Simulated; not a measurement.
# The hydrogen interstitial H_i (bond centre, by S) in CdS (P6_3mc) at charge +1

One charge state (+1) of a hydrogen interstitial in CdS (P6_3mc), run in a cell of 72 host atoms with 1 H put in.

Method: plane-wave PAW DFT, r2SCAN; relaxation and single points of a defect supercell at fixed charge in a uniform background.

### 1. Set-up

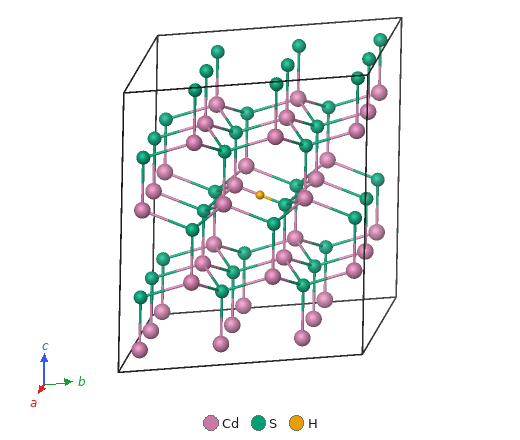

Start, viewed slightly off an axis; cadmium pink, sulfur teal, hydrogen orange.

The cell holds 73 atoms: 36 Cd, 36 S and 1 H. Its edges and angles: a = 12.492 Å, b = 12.492 Å, c = 13.535 Å, α = 90.0°, β = 90.0°, γ = 120.0°. It derives from CdS (space group P6_3mc). Nearest the centre at fractional (0.500, 0.333, 0.469): H73 at 0.00 Å, Cd30 at 1.27 Å, S35 at 1.27 Å, S32 at 3.20 Å, Cd33 at 3.20 Å, S27 at 3.21 Å, S3 at 3.21 Å, Cd62 at 3.21 Å. The cell carries charge +1.

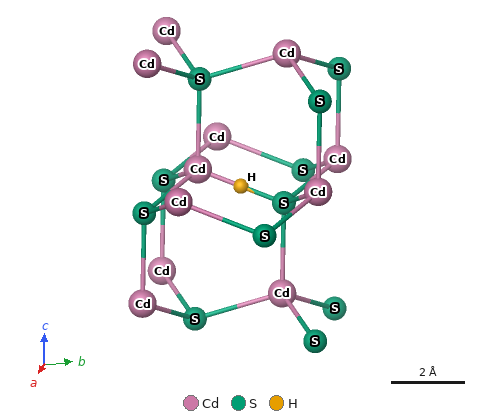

The atoms within 5 Å of the centre.

Known beforehand: the electronic dielectric constant, (6.29, 6.29, 6.38), and the static one, (9.82, 9.82, 10.49), computed on the host (DFPT, PBEsol, on the r2SCAN cell), and a cell off the functional's own equilibrium shifts the ionic part.

The cell's shortest repeat is 12.5 Å.

### 2. Relaxation, r2SCAN

Random displacements of about 0.05 Å break the site symmetry at the start, so that the relaxation can reach a distorted minimum if there is one. Forces are taken at one point at (¼, ¼, ¼). The cell holds 1 electron fewer than the neutral one, with a uniform background that keeps it neutral on the whole.

The input, qp1.relax/input.yaml:

```yaml
crystal:
  lattice:
    - [12.49167632, -9.0e-08, 0.0]
    - [-6.24583809, 10.81810907, 0.0]
    - [0.0, 0.0, 13.53501317]
  atoms:
    - { symbol: Cd, position: [0.22222222, 0.11111111, 0.25005262] }
    - { symbol: Cd, position: [0.11111111, 0.22222222, 5.262e-05] }
    - { symbol: S, position: [0.22222222, 0.11111111, 0.43844738] }
    - { symbol: S, position: [0.11111111, 0.22222222, 0.18844738] }
    - { symbol: Cd, position: [0.22222222, 0.11111111, 0.75005262] }
    - { symbol: Cd, position: [0.11111111, 0.22222222, 0.50005262] }
    - { symbol: S, position: [0.22222222, 0.11111111, 0.93844738] }
    - { symbol: S, position: [0.11111111, 0.22222222, 0.68844738] }
    - { symbol: Cd, position: [0.22222222, 0.44444444, 0.25005262] }
    - { symbol: Cd, position: [0.11111111, 0.55555556, 5.262e-05] }
    - { symbol: S, position: [0.22222222, 0.44444444, 0.43844738] }
    - { symbol: S, position: [0.11111111, 0.55555556, 0.18844738] }
    - { symbol: Cd, position: [0.22222222, 0.44444444, 0.75005262] }
    - { symbol: Cd, position: [0.11111111, 0.55555556, 0.50005262] }
    - { symbol: S, position: [0.22222222, 0.44444444, 0.93844738] }
    - { symbol: S, position: [0.11111111, 0.55555556, 0.68844738] }
    - { symbol: Cd, position: [0.22222222, 0.77777778, 0.25005262] }
    - { symbol: Cd, position: [0.11111111, 0.88888889, 5.262e-05] }
    - { symbol: S, position: [0.22222222, 0.77777778, 0.43844738] }
    - { symbol: S, position: [0.11111111, 0.88888889, 0.18844738] }
    - { symbol: Cd, position: [0.22222222, 0.77777778, 0.75005262] }
    - { symbol: Cd, position: [0.11111111, 0.88888889, 0.50005262] }
    - { symbol: S, position: [0.22222222, 0.77777778, 0.93844738] }
    - { symbol: S, position: [0.11111111, 0.88888889, 0.68844738] }
    - { symbol: Cd, position: [0.55555556, 0.11111111, 0.25005262] }
    - { symbol: Cd, position: [0.44444444, 0.22222222, 5.262e-05] }
    - { symbol: S, position: [0.55555556, 0.11111111, 0.43844738] }
    - { symbol: S, position: [0.44444444, 0.22222222, 0.18844738] }
    - { symbol: Cd, position: [0.55555556, 0.11111111, 0.75005262] }
    - { symbol: Cd, position: [0.44444444, 0.22222222, 0.50005262] }
    - { symbol: S, position: [0.55555556, 0.11111111, 0.93844738] }
    - { symbol: S, position: [0.44444444, 0.22222222, 0.68844738] }
    - { symbol: Cd, position: [0.55555556, 0.44444444, 0.25005262] }
    - { symbol: Cd, position: [0.44444444, 0.55555556, 5.262e-05] }
    - { symbol: S, position: [0.55555556, 0.44444444, 0.43844738] }
    - { symbol: S, position: [0.44444444, 0.55555556, 0.18844738] }
    - { symbol: Cd, position: [0.55555556, 0.44444444, 0.75005262] }
    - { symbol: Cd, position: [0.44444444, 0.55555556, 0.50005262] }
    - { symbol: S, position: [0.55555556, 0.44444444, 0.93844738] }
    - { symbol: S, position: [0.44444444, 0.55555556, 0.68844738] }
    - { symbol: Cd, position: [0.55555556, 0.77777778, 0.25005262] }
    - { symbol: Cd, position: [0.44444444, 0.88888889, 5.262e-05] }
    - { symbol: S, position: [0.55555556, 0.77777778, 0.43844738] }
    - { symbol: S, position: [0.44444444, 0.88888889, 0.18844738] }
    - { symbol: Cd, position: [0.55555556, 0.77777778, 0.75005262] }
    - { symbol: Cd, position: [0.44444444, 0.88888889, 0.50005262] }
    - { symbol: S, position: [0.55555556, 0.77777778, 0.93844738] }
    - { symbol: S, position: [0.44444444, 0.88888889, 0.68844738] }
    - { symbol: Cd, position: [0.88888889, 0.11111111, 0.25005262] }
    - { symbol: Cd, position: [0.77777778, 0.22222222, 5.262e-05] }
    - { symbol: S, position: [0.88888889, 0.11111111, 0.43844738] }
    - { symbol: S, position: [0.77777778, 0.22222222, 0.18844738] }
    - { symbol: Cd, position: [0.88888889, 0.11111111, 0.75005262] }
    - { symbol: Cd, position: [0.77777778, 0.22222222, 0.50005262] }
    - { symbol: S, position: [0.88888889, 0.11111111, 0.93844738] }
    - { symbol: S, position: [0.77777778, 0.22222222, 0.68844738] }
    - { symbol: Cd, position: [0.88888889, 0.44444444, 0.25005262] }
    - { symbol: Cd, position: [0.77777778, 0.55555556, 5.262e-05] }
    - { symbol: S, position: [0.88888889, 0.44444444, 0.43844738] }
    - { symbol: S, position: [0.77777778, 0.55555556, 0.18844738] }
    - { symbol: Cd, position: [0.88888889, 0.44444444, 0.75005262] }
    - { symbol: Cd, position: [0.77777778, 0.55555556, 0.50005262] }
    - { symbol: S, position: [0.88888889, 0.44444444, 0.93844738] }
    - { symbol: S, position: [0.77777778, 0.55555556, 0.68844738] }
    - { symbol: Cd, position: [0.88888889, 0.77777778, 0.25005262] }
    - { symbol: Cd, position: [0.77777778, 0.88888889, 5.262e-05] }
    - { symbol: S, position: [0.88888889, 0.77777778, 0.43844738] }
    - { symbol: S, position: [0.77777778, 0.88888889, 0.18844738] }
    - { symbol: Cd, position: [0.88888889, 0.77777778, 0.75005262] }
    - { symbol: Cd, position: [0.77777778, 0.88888889, 0.50005262] }
    - { symbol: S, position: [0.88888889, 0.77777778, 0.93844738] }
    - { symbol: S, position: [0.77777778, 0.88888889, 0.68844738] }
    - { symbol: H, position: [0.5, 0.333333, 0.46925] }
  host:
    repeats: [3, 3, 2]
    atoms:
      - { symbol: Cd, position: [0.66666667, 0.33333333, 0.50010523] }
      - { symbol: Cd, position: [0.33333333, 0.66666667, 0.00010523] }
      - { symbol: S, position: [0.66666667, 0.33333333, 0.87689477] }
      - { symbol: S, position: [0.33333333, 0.66666667, 0.37689477] }
total_charge: 1
basis:
  ecutwfc: 500
  xc_grid: 2
hamiltonian:
  xc: r2scan
  pseudopotentials: { kind: paw, paw: { folder: soft_1 } }
kpoints:
  mp_grid: { grid: [1, 1, 1], shift: [0.25, 0.25, 0.25] }
scf:
  occupations: { method: fixed }
  max_iter: 80
output:
  forces: true
  charged_corrections:
    epsilon: [6.29, 6.29, 6.38]
    static_epsilon: [9.82, 9.82, 10.49]
    defect_position: [0.5, 0.333333, 0.46925]
relax:
  f_tol: 0.02
  max_steps: 80
  random_displacement: { amplitude: 0.05, seed: 3056 }
checkpoint:
  write: "../qp1.relax.run"
  compress: false
  write_wavefunctions: true
  write_every: 100000
```

On the command line:

```console
$ dft run input.yaml --threads 9 --pin off --max-ram 37683MiB --backend cuda --events-out ev --progress --plain --runs-dir out
```

Numbers of over 12 decimals in the logs are rounded to 6 here.

Log:

```text
[... repeated set-up lines and file paths are left out, and long positions are rounded to six places ...]
Engine: dft, x86_64-unknown-linux-gnu
Pseudopotentials: kind: paw
Pseudopotential: Cd, paw, valence charge 20, recommended cutoff 500 eV (meta_gga), soft_1/Cd.paw
Pseudopotential: S, paw, valence charge 6, recommended cutoff 500 eV (meta_gga), soft_1/S.paw
Pseudopotential: H, paw, valence charge 1, recommended cutoff 500 eV (meta_gga), soft_1/H.paw
Functional definition: r2SCAN
  parameter k0 = 0.174
  parameter k1 = 0.065
  parameter a1 = 4.9479
  exchange = r2scan_x(k0 = k0, k1 = k1, a1 = a1)
  correlation = r2scan_c
device memory: the entry about to start is reckoned to put 8.6 GiB on a device that reports 50.7 GiB free
GPU FFT provider: cuFFT
GPU libraries: cuBLAS 13.8.2, cuFFT 12.4.0, cuSOLVER 12.3.4
Crystal: 73 atoms, lattice volume = 1829.072 Å³
Basis set: ecut = 500 eV, 46549 PW (Γ), exchange–correlation on 192×192×200 points (8 copies of the dense FFT grid, shifted against one another)
Bands: 562, of which v1, the nominal top of the filled ones, is band 468 counted from 1 (467 counted from 0)
Symmetry: 1 space group operations
k-points: 1
Non-local potential: Cd, projectors of the file, l = 0: 3, l = 1: 2, l = 2: 2, l = 3: 1
Non-local potential: S, projectors of the file, l = 0: 2, l = 1: 2, l = 2: 1
Non-local potential: H, projectors of the file, l = 0: 2, l = 1: 1
PAW form: soft (Blöchl's): semilocal exchange-correlation on the pseudo side does not see the compensation charge
PAW frozen core: Cd, regenerated for the run's functional (the file was generated under x = pbe(κ = 0.804, μ = 0.219515), c = pbe(β = 0.066725))
PAW frozen core: S, regenerated for the run's functional (the file was generated under x = pbe(κ = 0.804, μ = 0.219515), c = pbe(β = 0.066725))
PAW one-centre angular grid: Cd, 590 points (default); XC on 160 Gauss nodes
PAW one-centre angular grid: S, 302 points (default); XC on 160 Gauss nodes
PAW one-centre angular grid: H, 302 points (default); XC on 160 Gauss nodes
Initial density: superposition of atomic densities (chi_scale 0.1, normalization cell, long waves kept (reshape's long-wave potential 0.03 eV rms))
Initial wavefunctions: pseudopotential atomic-orbital guess
GPU buffer pool allocated for 921600 grid points (all kernels)
GPU transforms: local potential and band sums: pruned to the plane-wave sphere, on 96×96×100
Functional: x = r2scan, c = r2scan; τ floored in thin density (d = 2e-4 eV/Å³)
iter 1 solved again at ethr=1.98e-3 eV; its pass at ethr=3.10e-3 eV (dr2=1.86e1 eV) is discarded
SCF iter   1: F=—  HF=-330344.318891 eV  |F-HF|=—  |Δ(HF+E_count)|=         —  Δρ=3.45e-2  dr2=1.86e1  dr2_τ=5.76e-1  ethr=1.98e-3  ⟨swp⟩=1.0  Hψ=2452  notcnv=0  defer=89
preconditioner: auto → Resta (q_TF=auto, 2.440 Å⁻¹)  ε∞=4.2  [insulator: Δε(μ)=2.890 eV  Ē_g=12.330 eV  n_scr=442 (ndim 8)  ℏωp=22.1 eV  f_vac=0.078  ε∞_Penn≈4.2]
SCF iter   2: F=—  HF=-330342.466124 eV  |F-HF|=—  |Δ(HF+E_count)|=    1.85e0  Δρ=1.63e-2  dr2=4.21e0  dr2_τ=3.79e-1  ethr=1.98e-3  ⟨swp⟩=3.0  Hψ=761  notcnv=0  defer=92
SCF iter   3: F=—  HF=-330343.149114 eV  |F-HF|=—  |Δ(HF+E_count)|=   6.83e-1  Δρ=5.47e-3  dr2=5.31e-1  dr2_τ=9.69e-3  ethr=4.49e-4  ⟨swp⟩=3.0  Hψ=668  notcnv=0  defer=92
SCF iter   4: F=—  HF=-330343.223540 eV  |F-HF|=—  |Δ(HF+E_count)|=   7.44e-2  Δρ=1.09e-3  dr2=2.31e-2  dr2_τ=1.08e-3  ethr=5.68e-5  ⟨swp⟩=3.0  Hψ=801  notcnv=0  defer=92
SCF iter   5: F=—  HF=-330343.222510 eV  |F-HF|=—  |Δ(HF+E_count)|=   1.03e-3  Δρ=3.05e-4  dr2=2.22e-3  dr2_τ=1.19e-4  ethr=2.47e-6  ⟨swp⟩=3.0  Hψ=800  notcnv=0  defer=92
SCF iter   6: F=—  HF=-330343.249160 eV  |F-HF|=—  |Δ(HF+E_count)|=   2.66e-2  Δρ=7.31e-5  dr2=1.26e-4  dr2_τ=7.23e-6  ethr=2.37e-7  ⟨swp⟩=2.0  Hψ=992  notcnv=0  defer=92
SCF iter   7: F=—  HF=-330343.249222 eV  |F-HF|=—  |Δ(HF+E_count)|=   6.24e-5  Δρ=3.53e-5  dr2=1.83e-5  dr2_τ=1.01e-6  ethr=1.35e-8  ⟨swp⟩=2.0  Hψ=940  notcnv=0  defer=92
SCF iter   8: F=-330343.249221 eV  HF=-330343.249221 eV  |F-HF|=5.53e-8  |Δ(HF+E_count)|=   9.47e-7  Δρ=1.06e-5  dr2=1.97e-6  dr2_τ=1.04e-7  ethr=1.07e-9  ⟨swp⟩=5.0  Hψ=1738  notcnv=0
SCF 1 converged in 8 iterations: F = -330343.249221 eV  dr2 = 1.97e-6
  greatest PAW one-centre occupation: 1.002 electrons in one spin orbital (limit 2), on the Cd atom at site 29 (counted from 0), in its partial waves of l = 0
relax step   1: F+E_penalty+E_count = -330343.24922132 eV  Δ(F+E_penalty+E_count) = +0.000e0 eV  max|allowed force component| = 1.234e1 eV/Å  Δτ_max = 0.0000 Å  (8 SCF iters, dr2 threshold 1.00e-5 eV, accepted)
[... the SCF cycles and remarks between the steps are left out from here to the last step ...]
relax step   2: F+E_penalty+E_count = -330346.42374587 eV  Δ(F+E_penalty+E_count) = -3.175e0 eV  max|allowed force component| = 4.799e0 eV/Å  Δτ_max = 0.1963 Å  (6 SCF iters, dr2 threshold 1.00e-4 eV, accepted)
relax step   3: F+E_penalty+E_count = -330347.16965013 eV  Δ(F+E_penalty+E_count) = -7.459e-1 eV  max|allowed force component| = 2.282e0 eV/Å  Δτ_max = 0.1752 Å  (6 SCF iters, dr2 threshold 1.00e-4 eV, accepted)
relax step   4: F+E_penalty+E_count = -330347.55979500 eV  Δ(F+E_penalty+E_count) = -3.901e-1 eV  max|allowed force component| = 7.544e-1 eV/Å  Δτ_max = 0.2000 Å  (5 SCF iters, dr2 threshold 1.00e-4 eV, accepted)
relax step   5: F+E_penalty+E_count = -330347.63474024 eV  Δ(F+E_penalty+E_count) = -7.495e-2 eV  max|allowed force component| = 3.498e-1 eV/Å  Δτ_max = 0.2000 Å  (6 SCF iters, dr2 threshold 6.22e-5 eV, accepted)
relax step   6: F+E_penalty+E_count = -330347.68517422 eV  Δ(F+E_penalty+E_count) = -5.043e-2 eV  max|allowed force component| = 1.005e-1 eV/Å  Δτ_max = 0.1237 Å  (6 SCF iters, dr2 threshold 1.34e-5 eV, accepted)
relax step   7: F+E_penalty+E_count = -330347.69161361 eV  Δ(F+E_penalty+E_count) = -6.439e-3 eV  max|allowed force component| = 4.968e-2 eV/Å  Δτ_max = 0.0607 Å  (7 SCF iters, dr2 threshold 8.32e-7 eV, accepted)
relax step   8: F+E_penalty+E_count = -330347.69297722 eV  Δ(F+E_penalty+E_count) = -1.364e-3 eV  max|allowed force component| = 2.737e-2 eV/Å  Δτ_max = 0.0444 Å  (7 SCF iters, accepted)
relax step   9: F+E_penalty+E_count = -330347.69361072 eV  Δ(F+E_penalty+E_count) = -6.335e-4 eV  max|allowed force component| = 1.293e-2 eV/Å  Δτ_max = 0.0186 Å  (7 SCF iters, accepted)
SCF iter   1: F=—  HF=-330347.662960 eV  |F-HF|=—  |Δ(HF+E_count)|=         —  Δρ=3.16e-4  dr2=8.26e-4  dr2_τ=9.02e-3  ethr=1.60e-6  ⟨swp⟩=5.0  Hψ=1638  notcnv=0  defer=92
SCF iter   2: F=—  HF=-330347.668522 eV  |F-HF|=—  |Δ(HF+E_count)|=   5.56e-3  Δρ=1.72e-4  dr2=2.20e-4  dr2_τ=1.62e-5  ethr=8.83e-8  ⟨swp⟩=3.0  Hψ=1095  notcnv=0  defer=92
SCF iter   3: F=—  HF=-330347.666886 eV  |F-HF|=—  |Δ(HF+E_count)|=   1.64e-3  Δρ=4.83e-5  dr2=2.12e-5  dr2_τ=2.58e-6  ethr=2.35e-8  ⟨swp⟩=3.0  Hψ=918  notcnv=0  defer=91
SCF iter   4: F=—  HF=-330347.693791 eV  |F-HF|=—  |Δ(HF+E_count)|=   2.69e-2  Δρ=7.37e-6  dr2=1.41e-6  dr2_τ=7.16e-8  ethr=2.27e-9  ⟨swp⟩=2.0  Hψ=797  notcnv=0  defer=88
SCF iter   5: F=—  HF=-330347.693792 eV  |F-HF|=—  |Δ(HF+E_count)|=   6.67e-7  Δρ=2.72e-6  dr2=1.99e-7  dr2_τ=6.84e-9  ethr=1.51e-10  ⟨swp⟩=3.0  Hψ=943  notcnv=0  defer=88
SCF iter   6: F=-330347.693792 eV  HF=-330347.693792 eV  |F-HF|=4.37e-9  |Δ(HF+E_count)|=   7.95e-8  Δρ=9.71e-7  dr2=1.95e-8  dr2_τ=8.40e-10  ethr=1.07e-11  ⟨swp⟩=5.0  Hψ=2043  notcnv=0
SCF 10 converged in 6 iterations: F = -330347.693792 eV  dr2 = 1.95e-8
relax step  10: F+E_penalty+E_count = -330347.69379189 eV  Δ(F+E_penalty+E_count) = -1.812e-4 eV  max|allowed force component| = 9.940e-3 eV/Å  Δτ_max = 0.0266 Å  (6 SCF iters, accepted)
NSCF: frozen V_eff on 1 k-points
the band table was solved once a step of the walk had ended and its energy, with any forces and stress, was formed, with the checks that follow a solve (2810 applications of the Hamiltonian). They found nothing against the state; [...]
iter 1 solved again at ethr=2.08e-12 eV; its pass at ethr=3.10e-3 eV (dr2=1.95e-8 eV) is discarded
SCF iter   1: F=—  HF=-330347.693792 eV  |F-HF|=—  |Δ(HF+E_count)|=         —  Δρ=9.72e-7  dr2=1.96e-8  dr2_τ=8.41e-10  ethr=2.08e-12  ⟨swp⟩=2.0  Hψ=2030  notcnv=0
SCF iter   2: F=-330347.693792 eV  HF=-330347.693792 eV  |F-HF|=1.86e-9  |Δ(HF+E_count)|=  3.49e-10  Δρ=4.19e-7  dr2=6.47e-9  dr2_τ=1.36e-10  ethr=2.08e-12  ⟨swp⟩=3.0  Hψ=1452  notcnv=0
SCF 11 converged in 2 iterations: F = -330347.693792 eV  dr2 = 6.47e-9
NSCF: frozen V_eff on 1 k-points
the band table was solved once a step of the walk had ended and its energy, with any forces and stress, was formed, with the checks that follow a solve (1988 applications of the Hamiltonian). They found nothing against the state; [...]
SCF converged after 2 iterations
Free energy (F): -330347.693792 eV
Harris-Foulkes:  -330347.693792 eV  (|F-HF|=1.86e-9)
Internal energy: -330347.693792 eV  (E = F + TS)
E sigma→0 (E₀):  -330347.693792 eV
Fermi energy:    6.122458 eV
--- Per-component energies (eV) ---
  E_band       = -19468.435177
  E_kinetic    = 19648.238524
  E_local      = -147386.058274  (includes V_loc(G=0)·N_el)
  E_nonlocal   = 5609.571674
  E_hartree    = 67097.171047
  E_xc         = -8367.141910
  E_vxc        = -10997.549700  (∫ρ·V_xc dr)
  E_paw        = -170600.952475  (= ΣΔE_a)
  E_vpaw       = -21223.708772  (= ΣTr[D̂ρ^β])
  E_aug_tail   = 0.000274  (compensation charges beyond the density's cutoff)
  E_vtau       = 686.726915  (kinetic-family band-sum trace: ∫τ·v_τ [+ j·A + Jᵃ·Aᵃ] dr)
  E_ewald      = -96324.239519
  E_core_change = -24.283133  (= ΣΔE_core)
  E_smearing   = -0.000000  (= −TS)
  E_closure    = -0.000000  (closes the sum)
  E_deformation_potential = 12.496106  (in the stress; not in F)
  Σ components = -330347.693792   (vs F -330347.693792, Δ=0.00e0)
--- Forces (eV/Å), atoms counted from 1 ---
  atom   1  Cd    -0.00257076    -0.00045187    -0.00032763
  atom   2  Cd     0.00108408     0.00017214    -0.00087832
  atom   3  S     -0.00196194    -0.00038089    -0.00226669
  [... 23 atoms left out ...]
  atom  27  S      0.00056653    -0.00092919    -0.00178094
  atom  28  S      0.00083565     0.00111991     0.00242129
  [... 1 atom left out ...]
  atom  30  Cd     0.00200698     0.00995462     0.00326704
  [... 1 atom left out ...]
  atom  32  S     -0.00023547     0.00068773     0.00094402
  atom  33  Cd    -0.00022873     0.00753366    -0.00188955
  [... 1 atom left out ...]
  atom  35  S     -0.00172148    -0.00884434    -0.00542401
  [... 2 atoms left out ...]
  atom  38  Cd     0.00139542    -0.00050733    -0.00026445
  [... 23 atoms left out ...]
  atom  62  Cd    -0.00024072    -0.00074957     0.00068744
  [... 10 atoms left out ...]
  atom  73  H      0.00019524     0.00177500     0.00301447
  max |Σ_I F_I| component: 5.14e-3 eV/Å
--- Charged-cell corrections in eV (Makov–Payne, q = +1.000 e, ε = [9.820, 9.820, 10.490]) ---
  F (periodic)     = -330347.693792  (uncorrected; the corrections below are reported, never added to it)
  E_corr1          = +0.166944  (monopole, q²α_M/2ε̄L, of the cell on which ε is isotropic)
  F Makov-Payne    = -330347.526848  (F + E_corr1; no measured alignment; for a localised charge, not one spread in a band: unchecked)
  no potential alignment in this run, which stands beside a crystal: run the host's input off dft write-host-input, and read the two finished runs by dft place-levels (neither reads a slab, a wire or a sheet, whose cell leaves a vacuum)
--- Band table (eV) ---
  k-point 0: bands = ["-98.3404", "-97.8634", "-97.8569", "-97.8190", [... 554 left out ...] "13.7848", "13.8040", "13.8337", "13.8497"]
--- Relaxed structure (10 steps of the walk, 10 accepted, 0 SCFs on fresh bases) ---
  F+E_penalty+E_count = -330347.69379189 eV   max|allowed force component| = 9.940e-3 eV/Å
  atoms:
    - { symbol: Cd, position: [0.223028, 0.111160, 0.246432] }
    - { symbol: Cd, position: [0.109804, 0.223434, 0.000923] }
    - { symbol: S, position: [0.217626, 0.110019, 0.436853] }
    [... 23 atoms left out ...]
    - { symbol: S, position: [0.557944, 0.110071, 0.437083] }
    - { symbol: S, position: [0.445570, 0.223880, 0.188728] }
    [... 1 atom left out ...]
    - { symbol: Cd, position: [0.409378, 0.153675, 0.521908] }
    [... 1 atom left out ...]
    - { symbol: S, position: [0.443694, 0.220246, 0.695702] }
    - { symbol: Cd, position: [0.558502, 0.448889, 0.233297] }
    [... 1 atom left out ...]
    - { symbol: S, position: [0.571475, 0.476923, 0.427937] }
    [... 2 atoms left out ...]
    - { symbol: Cd, position: [0.435532, 0.562883, 0.504244] }
    [... 23 atoms left out ...]
    - { symbol: Cd, position: [0.792499, 0.562166, 0.504502] }
    [... 10 atoms left out ...]
    - { symbol: H, position: [0.509666, 0.356368, 0.452011] }
```

The job ended after 25 s (1 × NVIDIA H100 80GB HBM3 with 9 threads of AMD EPYC 7R13 (Zen 3), shared host; peak memory 3 GiB).

(Continued in part 2 of 2.)

[Logs are printed without paths, hosts, clocks, repeated set-up lines and the standing remarks that a program may print on its own settings, such as how far it seeks lower states.]

[Hosts, paths, dates, database ids (printed as entryN), source tags and the programs' standing remarks are cut or masked in the printed files.]

[A defect's name tells the site on which it was built; relaxed atoms can leave that site.]

[For some hosts the program warned that the k-mesh of the response run may be too coarse for force constants and the static dielectric constant; such warnings are not shown here.]
